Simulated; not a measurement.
# CH₄AlBS: single points with varied inputs

Aim: run CH₄AlBS under a spread of inputs, and see what each costs and gives.

Method: the settings change from run to run; program: unnamed code, Gaussian basis.

**1. The relaxed structure**

The structure was relaxed beforehand with PBE0-D4 in a triple-zeta def2 set.

SMILES `[CH3][Al]1[BH][S]1`, 8 atoms, charge 0, spin multiplicity 1.

Atoms are counted from 1 here; the program's logs count them from 0.

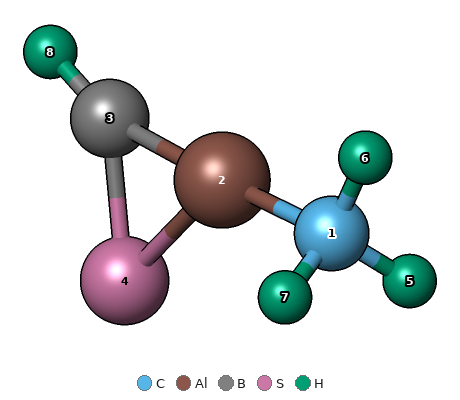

The structure; carbon blue, aluminium brown, boron grey, sulfur pink, hydrogen teal; atoms are numbered from 1 in the order of the file.

**2. HSE06/aug-pcseg-2**

This run has the search for lower states set to light.

The input, in.yaml:

```yaml
crystal:
  periodic: [false, false, false]
  atoms:
    - {symbol: C, position_ang: [-0.521389, 1.486682, -0.483727]}
    - {symbol: Al, position_ang: [0.115758, -0.203764, 0.226796]}
    - {symbol: B, position_ang: [0.780119, -1.913190, 1.028048]}
    - {symbol: S, position_ang: [0.486338, -2.173727, -0.726276]}
    - {symbol: H, position_ang: [-1.499016, 1.352884, -0.954590]}
    - {symbol: H, position_ang: [-0.612016, 2.251086, 0.290043]}
    - {symbol: H, position_ang: [0.165435, 1.853177, -1.251660]}
    - {symbol: H, position_ang: [1.176870, -2.710249, 1.815665]}
basis:
  gaussian: {orbitals: aug-pcseg-2}
hamiltonian: {xc: {name: HSE06}}
scf: {lower_state_search: light}
```

On the command line:

```sh
dft run in.yaml --threads 2 --pin off --events-out ev --progress --plain --max-ram 4352MiB
```

The log of the run:

```text
Functional definition: HSE06
  name "HSE06"
  cite "Heyd, Scuseria & Ernzerhof, J. Chem. Phys. 118, 8207 (2003) doi:10.1063/1.1564060"
  cite "Krukau, Vydrov, Izmaylov & Scuseria, J. Chem. Phys. 125, 224106 (2006) doi:10.1063/1.2404663"
  cite "Heyd & Scuseria, J. Chem. Phys. 120, 7274 (2004) doi:10.1063/1.1668634"
  cite "Ernzerhof & Perdew, J. Chem. Phys. 109, 3313 (1998) doi:10.1063/1.476928"
  cite "Perdew, Burke & Ernzerhof, Phys. Rev. Lett. 77, 3865 (1996) doi:10.1103/PhysRevLett.77.3865"
  parent pbe
  parameter a = 0.25
  parameter omega = 0.11/bohr
  # The whole range is PBE's own exchange, as in plane waves. The composition of these papers is wPBEh.
  exchange = pbe_x - a*pbe_x_sr(omega) + a*exact_x_sr(omega)
  correlation = pbe_c
1313 factors; their error is unknown
176 factors; integrals over basis functions are off by at most 3.4e-6 eV
mean field evaluation 1: about -19192.1184 eV, gradient 6.5e1 eV
mean field evaluation 2: about -19185.5556 eV, gradient 7.5e1 eV
mean field evaluation 4: about -19202.8517 eV, gradient 7.4e0 eV
mean field evaluation 8: about -19203.0138 eV, gradient 1.2e-1 eV
mean field evaluation 16: about -19203.0748 eV, gradient 1.1e-4 eV
mean field -19203.07482925 eV, -705.6999836633 hartree, gradient 1.4e-5 eV, S^2 0.000000; 0 other end points of the search recorded, 0 dependent functions left out
reference -19203.07489551 eV, -705.6999860982 hartree; 22, 22 occupied and 262, 262 virtual orbitals, 1313 factors
Total energy: -19203.07489551 eV, -705.6999860982 hartree
```

Wall time 12 s (2 threads of Arm Neoverse V1, shared host); peak memory 0.62 GiB.

**3. wB97/aug-cc-pVTZ**

This run has relativity set to scalar.

in.yaml: that of step 2 with these lines changed.

```diff
@@ -12,4 +12,4 @@
 basis:
-  gaussian: {orbitals: aug-pcseg-2}
-hamiltonian: {xc: {name: HSE06}}
-scf: {lower_state_search: light}
+  gaussian: {orbitals: aug-cc-pVTZ}
+hamiltonian: {xc: {name: wB97}, pseudopotentials: {relativity: scalar}}
+output: {forces: true}
```

Same command.

The log of the run, shortened:

```text
Functional definition: wB97
  name "wB97"
  cite "Chai & Head-Gordon, J. Chem. Phys. 128, 084106 (2008) doi:10.1063/1.2834918"
  cite "Becke, J. Chem. Phys. 107, 8554 (1997) doi:10.1063/1.475007"
[...]
  # The coefficients of nought are those of the uniform gas.
[...]
      + integral(e_c_pw_opposite_spin*poly(b97_u_opposite, 1, cos1, cos2, cos3, cos4))
1377 factors; their error is unknown
701 factors; integrals over basis functions are off by at most 3.8e-5 eV
[...]
mean field -19249.20260085 eV, -707.3951480030 hartree, gradient 3.8e-5 eV, S^2 0.000000; 0 other end points of the search recorded, 0 dependent functions left out
[...]
reference -19249.20258262 eV, -707.3951473332 hartree; 22, 22 occupied and 262, 262 virtual orbitals, 1377 factors
Total energy: -19249.20258262 eV, -707.3951473332 hartree
Relativity: scalar
Atom 0 at    -0.521389     1.486682    -0.483727 Å, force     0.041743    -0.081127     0.083491 eV/Å
Atom 1 at     0.115758    -0.203764     0.226796 Å, force     0.025030    -0.198364    -0.156690 eV/Å
Atom 2 at     0.780119    -1.913190     1.028048 Å, force    -0.028360     0.087218    -0.010616 eV/Å
Atom 3 at     0.486338    -2.173727    -0.726276 Å, force    -0.025471     0.162432     0.099974 eV/Å
Atom 4 at    -1.499016     1.352884    -0.954590 Å, force     0.040785     0.021791     0.015963 eV/Å
Atom 5 at    -0.612016     2.251086     0.290043 Å, force    -0.008444    -0.000154    -0.047540 eV/Å
Atom 6 at     0.165435     1.853177    -1.251660 Å, force    -0.039358    -0.002392     0.029692 eV/Å
Atom 7 at     1.176870    -2.710249     1.815665 Å, force    -0.005925     0.010596    -0.014273 eV/Å
Dipole moment:    -0.162726     0.587675     0.036199 e Å
```

Run time: 22 s. Hardware: 2 threads of Arm Neoverse V1, shared host; peak memory 0.79 GiB.

Largest force 0.254 eV/Å, dipole 2.93 D.

**4. r2SCANh/6-31++G****

Options: a grid of angular degree 47.

in.yaml: that of step 3 with these lines changed.

```diff
@@ -12,4 +12,4 @@
 basis:
-  gaussian: {orbitals: aug-cc-pVTZ}
-hamiltonian: {xc: {name: wB97}, pseudopotentials: {relativity: scalar}}
+  gaussian: {orbitals: "6-31++G**", final_grid: {core_spheres: 20, valence_spheres: 16, degree: 47}}
+hamiltonian: {xc: {name: r2SCANh}}
 output: {forces: true}
```

The command is unchanged.

The log of the run, shortened:

```text
Functional definition: r2SCANh
  name "r2SCANh"
  cite "Bursch, Neugebauer, Ehlert & Grimme, J. Chem. Phys. 156, 134105 (2022) doi:10.1063/5.0086040"
  cite "Furness, Kaplan, Ning, Perdew & Sun, J. Phys. Chem. Lett. 11, 8208 (2020) doi:10.1021/acs.jpclett.0c02405"
  cite "Furness, Kaplan, Ning, Perdew & Sun, J. Phys. Chem. Lett. 11, 9248 (2020) doi:10.1021/acs.jpclett.0c03077"
  parent r2scan
[...]
939 factors; integrals over basis functions are off by at most 9.7e-4 eV
[...]
mean field -19207.84064738 eV, -705.8751242492 hartree, gradient 3.9e-5 eV, S^2 0.000000; 0 other end points of the search recorded, 0 dependent functions left out
[...]
reference -19207.84067456 eV, -705.8751252482 hartree; 22, 22 occupied and 86, 86 virtual orbitals, 939 factors
Total energy: -19207.84067456 eV, -705.8751252482 hartree
Atom 0 at    -0.521389     1.486682    -0.483727 Å, force    -0.003720     0.001228    -0.019117 eV/Å
Atom 1 at     0.115758    -0.203764     0.226796 Å, force    -0.004199     0.086289     0.099658 eV/Å
Atom 2 at     0.780119    -1.913190     1.028048 Å, force     0.057501    -0.024113     0.242707 eV/Å
Atom 3 at     0.486338    -2.173727    -0.726276 Å, force    -0.015393    -0.135500    -0.262889 eV/Å
Atom 4 at    -1.499016     1.352884    -0.954590 Å, force    -0.026364     0.021377    -0.022046 eV/Å
Atom 5 at    -0.612016     2.251086     0.290043 Å, force    -0.008467     0.030663     0.004115 eV/Å
Atom 6 at     0.165435     1.853177    -1.251660 Å, force     0.001340     0.028680    -0.027017 eV/Å
Atom 7 at     1.176870    -2.710249     1.815665 Å, force    -0.000697    -0.008623    -0.015411 eV/Å
Dipole moment:    -0.161502     0.559314     0.002032 e Å
```

Wall time 5.5 s (2 threads of Arm Neoverse V1, shared host).

Largest force 0.296 eV/Å, dipole 2.80 D.

**5. SVWN5/x2c-TZVPPall**

Set apart from the defaults: density fitting with cc-pVTZ-jkfit, high accuracy.

in.yaml: that of step 4 with these lines changed.

```diff
@@ -12,4 +12,5 @@
 basis:
-  gaussian: {orbitals: "6-31++G**", final_grid: {core_spheres: 20, valence_spheres: 16, degree: 47}}
-hamiltonian: {xc: {name: r2SCANh}}
+  gaussian: {orbitals: x2c-TZVPPall, fitting: {mean_field: cc-pVTZ-jkfit}}
+hamiltonian: {xc: {name: SVWN5}}
+accuracy: high
 output: {forces: true}
```

The command is unchanged.

The log of the run, shortened:

```text
Functional definition: SVWN5
  name "SVWN5"
  cite "Dirac, Proc. Camb. Phil. Soc. 26, 376 (1930) doi:10.1017/S0305004100016108"
  cite "Slater, Phys. Rev. 81, 385 (1951) doi:10.1103/PhysRev.81.385"
  cite "Vosko, Wilk & Nusair, Can. J. Phys. 58, 1200 (1980) doi:10.1139/p80-159"
[...]
520 factors; integrals over basis functions are off by at most 1.3e0 eV
[...]
mean field -19170.40365500 eV, -704.4993401548 hartree, gradient 3.9e-8 eV, S^2 0.000000; 0 other end points of the search recorded, 0 dependent functions left out
[...]
reference -19170.40365882 eV, -704.4993402953 hartree; 22, 22 occupied and 180, 180 virtual orbitals, 520 factors
Total energy: -19170.40365882 eV, -704.4993402953 hartree
Relativity: scalar
Atom 0 at    -0.521389     1.486682    -0.483727 Å, force     0.129054    -0.360997     0.123837 eV/Å
Atom 1 at     0.115758    -0.203764     0.226796 Å, force    -0.014429     0.101430     0.067469 eV/Å
Atom 2 at     0.780119    -1.913190     1.028048 Å, force    -0.143233     0.226608    -0.365395 eV/Å
Atom 3 at     0.486338    -2.173727    -0.726276 Å, force     0.031521    -0.002350     0.143906 eV/Å
Atom 4 at    -1.499016     1.352884    -0.954590 Å, force    -0.224666    -0.046802    -0.112248 eV/Å
Atom 5 at    -0.612016     2.251086     0.290043 Å, force    -0.008532     0.149597     0.200377 eV/Å
Atom 6 at     0.165435     1.853177    -1.251660 Å, force     0.164803     0.068897    -0.181085 eV/Å
Atom 7 at     1.176870    -2.710249     1.815665 Å, force     0.065484    -0.136383     0.123139 eV/Å
Dipole moment:    -0.160165     0.512495    -0.055888 e Å
```

It took 3.5 s on 2 threads of Arm Neoverse V1, shared host; peak memory 0.25 GiB.

Largest force 0.453 eV/Å, dipole 2.59 D.

**6. CAM-B3LYP/def2-SVPD**

Options: charge +1, multiplicity 2.

in.yaml: that of step 5 with these lines changed.

```diff
@@ -12,5 +12,6 @@
 basis:
-  gaussian: {orbitals: x2c-TZVPPall, fitting: {mean_field: cc-pVTZ-jkfit}}
-hamiltonian: {xc: {name: SVWN5}}
-accuracy: high
+  gaussian: {orbitals: def2-SVPD}
+total_charge: 1
+magnetization: {spin_polarized: true, initial_magnetization: 1}
+hamiltonian: {xc: {name: CAM-B3LYP}}
 output: {forces: true}
```

Launched as before.

The log of the run, shortened:

```text
Functional definition: CAM-B3LYP
  name "CAM-B3LYP"
  cite "Yanai, Tew & Handy, Chem. Phys. Lett. 393, 51 (2004) doi:10.1016/j.cplett.2004.06.011"
  cite "Iikura, Tsuneda, Yanai & Hirao, J. Chem. Phys. 115, 3540 (2001) doi:10.1063/1.1383587"
  cite "Becke, Phys. Rev. A 38, 3098 (1988) doi:10.1103/PhysRevA.38.3098"
  cite "Lee, Yang & Parr, Phys. Rev. B 37, 785 (1988) doi:10.1103/PhysRevB.37.785"
  cite "Vosko, Wilk & Nusair, Can. J. Phys. 58, 1200 (1980) doi:10.1139/p80-159"
[...]
  # Exact exchange under (alpha + beta erf(omega r))/r, Becke's under what is left of 1/r.
[...]
1097 factors; their error is unknown
463 factors; integrals over basis functions are off by at most 2.9e-5 eV
[...]
mean field -19195.43755337 eV, -705.4193189513 hartree, gradient 4.4e-5 eV, S^2 0.754974; 0 other end points of the search recorded, 0 dependent functions left out
[...]
reference -19195.43769019 eV, -705.4193239795 hartree; 22, 21 occupied and 101, 102 virtual orbitals, 1097 factors
Total energy: -19195.43769019 eV, -705.4193239795 hartree
Atom 0 at    -0.521389     1.486682    -0.483727 Å, force     0.227512    -0.348119     0.563770 eV/Å
Atom 1 at     0.115758    -0.203764     0.226796 Å, force    -0.970991     2.269455    -1.482175 eV/Å
Atom 2 at     0.780119    -1.913190     1.028048 Å, force     0.511027    -2.887223    -1.546596 eV/Å
Atom 3 at     0.486338    -2.173727    -0.726276 Å, force     0.259797     0.476017     1.888447 eV/Å
Atom 4 at    -1.499016     1.352884    -0.954590 Å, force    -0.236613    -0.163281    -0.034823 eV/Å
Atom 5 at    -0.612016     2.251086     0.290043 Å, force    -0.040849     0.214864     0.137810 eV/Å
Atom 6 at     0.165435     1.853177    -1.251660 Å, force     0.253499    -0.008051    -0.124010 eV/Å
Atom 7 at     1.176870    -2.710249     1.815665 Å, force    -0.003382     0.446337     0.597577 eV/Å
Dipole moment:     0.008363     0.263941     0.403539 e Å
```

Run time: 6.5 s. Hardware: 2 threads of Arm Neoverse V1, shared host; peak memory 0.4 GiB.

Largest force 3.315 eV/Å, ⟨S²⟩ 0.755.

**7. wB97/6-31++G****

Options: atoms shaken by 0.15 Å.

The input, in.yaml:

```yaml
crystal:
  periodic: [false, false, false]
  atoms:
    - {symbol: C, position_ang: [-0.536041, 1.462269, -0.304875]}
    - {symbol: Al, position_ang: [0.264265, -0.291213, 0.280098]}
    - {symbol: B, position_ang: [0.761010, -1.850299, 1.088744]}
    - {symbol: S, position_ang: [0.610294, -2.029201, -0.817112]}
    - {symbol: H, position_ang: [-1.522233, 1.559725, -1.000526]}
    - {symbol: H, position_ang: [-0.616932, 2.474723, 0.043543]}
    - {symbol: H, position_ang: [0.028137, 1.733547, -1.083912]}
    - {symbol: H, position_ang: [0.982767, -2.594133, 1.833081]}
basis:
  gaussian: {orbitals: "6-31++G**"}
hamiltonian: {xc: {name: wB97}}
```

The command is unchanged.

The log of the run, shortened:

```text
Functional definition: wB97
  name "wB97"
  cite "Chai & Head-Gordon, J. Chem. Phys. 128, 084106 (2008) doi:10.1063/1.2834918"
  cite "Becke, J. Chem. Phys. 107, 8554 (1997) doi:10.1063/1.475007"
[...]
  # The coefficients of nought are those of the uniform gas.
[...]
      + integral(e_c_pw_opposite_spin*poly(b97_u_opposite, 1, cos1, cos2, cos3, cos4))
1083 factors; their error is unknown
391 factors; integrals over basis functions are off by at most 2.7e-5 eV
[...]
mean field -19207.83050020 eV, -705.8747513473 hartree, gradient 7.8e-5 eV, S^2 0.000000; 0 other end points of the search recorded, 0 dependent functions left out
reference -19207.83048129 eV, -705.8747506524 hartree; 22, 22 occupied and 86, 86 virtual orbitals, 1083 factors
Total energy: -19207.83048129 eV, -705.8747506524 hartree
```

Wall time 4.7 s (2 threads of Arm Neoverse V1, shared host).

**8. CCSD(T)/pcseg-2**

The input, in.yaml:

```yaml
crystal:
  periodic: [false, false, false]
  atoms:
    - {symbol: C, position_ang: [-0.521389, 1.486682, -0.483727]}
    - {symbol: Al, position_ang: [0.115758, -0.203764, 0.226796]}
    - {symbol: B, position_ang: [0.780119, -1.913190, 1.028048]}
    - {symbol: S, position_ang: [0.486338, -2.173727, -0.726276]}
    - {symbol: H, position_ang: [-1.499016, 1.352884, -0.954590]}
    - {symbol: H, position_ang: [-0.612016, 2.251086, 0.290043]}
    - {symbol: H, position_ang: [0.165435, 1.853177, -1.251660]}
    - {symbol: H, position_ang: [1.176870, -2.710249, 1.815665]}
basis:
  gaussian: {orbitals: pcseg-2}
hamiltonian: {xc: {name: HF}}
correlation: {method: ccsd_t}
```

Same command.

The log of the run, shortened:

```text
Functional definition: HF
  name "HF"
  cite "Fock, Z. Phys. 61, 126 (1930) doi:10.1007/BF01340294"
  parent pbe
[...]
1116 factors; integrals over basis functions are off by at most 9.8e-4 eV
[...]
mean field -19167.09995382 eV, -704.3779313760 hartree, gradient 4.7e-6 eV, S^2 0.000000; 0 other end points of the search recorded, 0 dependent functions left out
12 core orbitals not correlated: weight in the atoms' cores, before any rotation towards them, 1.000 or more for the frozen orbitals, at most 0.000 for the correlated occupied ones
reference -19167.09995382 eV, -704.3779313760 hartree; 10, 10 occupied and 162, 162 virtual orbitals, 1116 factors
second order -13.68957856 eV of doubles, -0.00000000 eV of singles
cycle   1  -14.35472366 eV  change   -6.7e-1 eV  update   9.4e-2
[...]
cycle  10  -14.81713553 eV  change    1.9e-5 eV  update   1.5e-5
perturbative correction -0.68904005 eV, -0.0253217546 hartree
Total energy: -19182.60612939 eV, -704.9477728178 hartree
```

It took 39 s on 2 threads of Arm Neoverse V1, shared host; peak memory 1.7 GiB.

T1 0.016.

**9. BLYP/pcseg-2**

Set apart from the defaults: atoms shaken by 0.03 Å, finite nuclei, D4 dispersion, high accuracy.

The input, in.yaml:

```yaml
crystal:
  periodic: [false, false, false]
  atoms:
    - {symbol: C, position_ang: [-0.501005, 1.518830, -0.481497]}
    - {symbol: Al, position_ang: [0.128733, -0.198930, 0.216829]}
    - {symbol: B, position_ang: [0.807322, -1.902374, 1.024705]}
    - {symbol: S, position_ang: [0.463549, -2.158212, -0.748954]}
    - {symbol: H, position_ang: [-1.465076, 1.359970, -0.965770]}
    - {symbol: H, position_ang: [-0.607200, 2.252948, 0.311516]}
    - {symbol: H, position_ang: [0.175792, 1.841117, -1.253438]}
    - {symbol: H, position_ang: [1.205282, -2.745536, 1.809652]}
basis:
  gaussian: {orbitals: pcseg-2, nuclear_model: gaussian}
hamiltonian: {xc: {name: BLYP}, dispersion: d4}
accuracy: high
```

Launched as before.

The log of the run:

```text
Functional definition: BLYP
  name "BLYP"
  cite "Becke, Phys. Rev. A 38, 3098 (1988) doi:10.1103/PhysRevA.38.3098"
  cite "Lee, Yang & Parr, Phys. Rev. B 37, 785 (1988) doi:10.1103/PhysRevB.37.785"
  parameter beta = 0.0042
  parameter a = 0.04918
  parameter b = 0.132
  parameter c = 0.2533
  parameter d = 0.349
  exchange = b88_x(beta = beta)
  correlation = lyp_c(a = a, b = b, c = c, d = d)
3293 factors; integrals over basis functions are off by at most 2.3e-8 eV
mean field evaluation 1: about -19195.2001 eV, gradient 8.1e1 eV
mean field evaluation 2: about -19169.7121 eV, gradient 1.1e2 eV
mean field evaluation 4: about -19210.7267 eV, gradient 2.0e1 eV
mean field evaluation 8: about -19211.9331 eV, gradient 3.8e-1 eV
mean field evaluation 16: about -19211.9168 eV, gradient 4.8e-4 eV
mean field -19211.91680661 eV, -706.0249203378 hartree, gradient 1.4e-8 eV, S^2 0.000000; 0 other end points of the search recorded, 0 dependent functions left out
reference -19211.91686408 eV, -706.0249224500 hartree; 22, 22 occupied and 162, 162 virtual orbitals, 3293 factors
Total energy: -19212.25567109 eV, -706.0373733779 hartree
```

It took 13 s on 2 threads of Arm Neoverse V1, shared host; peak memory 0.72 GiB.

**10. PBE0-DH/def2-SVP**

Options: finite nuclei, the search for lower states set to full.

The input, in.yaml:

```yaml
crystal:
  periodic: [false, false, false]
  atoms:
    - {symbol: C, position_ang: [-0.521389, 1.486682, -0.483727]}
    - {symbol: Al, position_ang: [0.115758, -0.203764, 0.226796]}
    - {symbol: B, position_ang: [0.780119, -1.913190, 1.028048]}
    - {symbol: S, position_ang: [0.486338, -2.173727, -0.726276]}
    - {symbol: H, position_ang: [-1.499016, 1.352884, -0.954590]}
    - {symbol: H, position_ang: [-0.612016, 2.251086, 0.290043]}
    - {symbol: H, position_ang: [0.165435, 1.853177, -1.251660]}
    - {symbol: H, position_ang: [1.176870, -2.710249, 1.815665]}
basis:
  gaussian: {orbitals: def2-SVP, nuclear_model: gaussian}
hamiltonian: {xc: {name: PBE0-DH}}
scf: {lower_state_search: full}
output: {forces: true}
```

Launched as before.

The log of the run, shortened:

```text
Functional definition: PBE0-DH
  name "PBE0-DH"
  cite "Brémond & Adamo, J. Chem. Phys. 135, 024106 (2011) doi:10.1063/1.3604569"
  cite "Perdew, Burke & Ernzerhof, Phys. Rev. Lett. 77, 3865 (1996) doi:10.1103/PhysRevLett.77.3865"
[...]
817 factors; integrals over basis functions are off by at most 1.3e-3 eV
[...]
mean field -19192.10947602 eV, -705.2970143647 hartree, gradient 2.5e-6 eV, S^2 0.000000; 0 other end points of the search recorded, 0 dependent functions left out
12 core orbitals not correlated: weight in the atoms' cores, before any rotation towards them, 1.000 or more for the frozen orbitals, at most 0.000 for the correlated occupied ones
reference -19192.10949468 eV, -705.2970150504 hartree; 10, 10 occupied and 62, 62 virtual orbitals, 817 factors
second order -14.21877340 eV of doubles, -0.00000000 eV of singles
[...]
Total energy: -19193.88684135 eV, -705.3623313360 hartree
Atom 0 at    -0.521389     1.486682    -0.483727 Å, force     0.071294    -0.184322     0.083162 eV/Å
Atom 1 at     0.115758    -0.203764     0.226796 Å, force    -0.018866     0.081527     0.021108 eV/Å
Atom 2 at     0.780119    -1.913190     1.028048 Å, force    -0.078325     0.177843    -0.124986 eV/Å
Atom 3 at     0.486338    -2.173727    -0.726276 Å, force     0.011856    -0.080564    -0.057411 eV/Å
Atom 4 at    -1.499016     1.352884    -0.954590 Å, force    -0.146950    -0.010103    -0.075351 eV/Å
Atom 5 at    -0.612016     2.251086     0.290043 Å, force    -0.018371     0.130257     0.115815 eV/Å
Atom 6 at     0.165435     1.853177    -1.251660 Å, force     0.095506     0.061431    -0.118354 eV/Å
Atom 7 at     1.176870    -2.710249     1.815665 Å, force     0.083856    -0.176069     0.156017 eV/Å
Dipole moment:    -0.162457     0.550981    -0.013629 e Å
```

Wall time 4.7 s (2 threads of Arm Neoverse V1, shared host).

Largest force 0.250 eV/Å, dipole 2.76 D.

**11. All runs side by side**

```tsv
level	charge	multiplicity	geometry	functions	energy (eV)	time
HSE06/aug-pcseg-2	0	1	relaxed	284	-19203.075	12 s
wB97/aug-cc-pVTZ	0	1	relaxed	284	-19249.203	22 s
r2SCANh/6-31++G**	0	1	relaxed	108	-19207.841	5.5 s
SVWN5/x2c-TZVPPall	0	1	relaxed	202	-19170.404	3.5 s
CAM-B3LYP/def2-SVPD	1	2	relaxed	123	-19195.438	6.5 s
wB97/6-31++G**	0	1	shaken	108	-19207.830	4.7 s
CCSD(T)/pcseg-2	0	1	relaxed	184	-19182.606	39 s
BLYP/pcseg-2	0	1	shaken	184	-19212.256	13 s
PBE0-DH/def2-SVP	0	1	relaxed	84	-19193.887	4.7 s
```

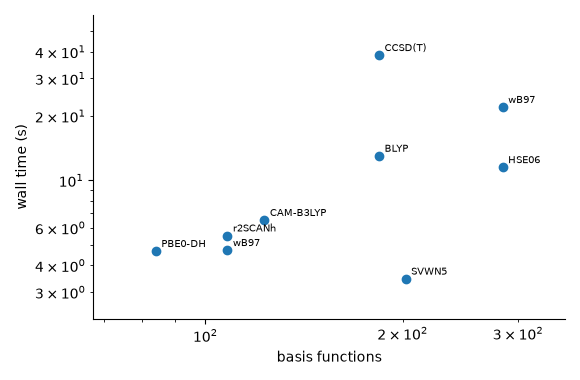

Wall time against the number of basis functions (shared host).

**12. Results**

```
                                         quantity                      value
                                             runs                          9
                                         quickest  SVWN5/x2c-TZVPPall, 3.5 s
                                          slowest      CCSD(T)/pcseg-2, 39 s
spread of total energies, same state and geometry                    78.8 eV
                  dipole, same state and geometry             2.59 to 2.93 D
```

**Reading.** CCSD(T)/pcseg-2 took 11 times as long as SVWN5/x2c-TZVPPall. The jobs differ in tasks and options as well as level. Total energies at one charge and spin differ by 79 eV between levels, so only differences within one level mean anything. Some of these runs are scalar-relativistic and others not, which shifts the totals of all-electron atoms past neon by eV; core potentials, where a basis has them, take the core out of the total altogether. At the PBE0-D4/def2-TZVP geometry and in the same state, runs without warnings or point charges leave forces up to 0.45 eV/Å (SVWN5/x2c-TZVPPall). At that geometry and state the dipole changes by 13 % between the lowest and highest value.
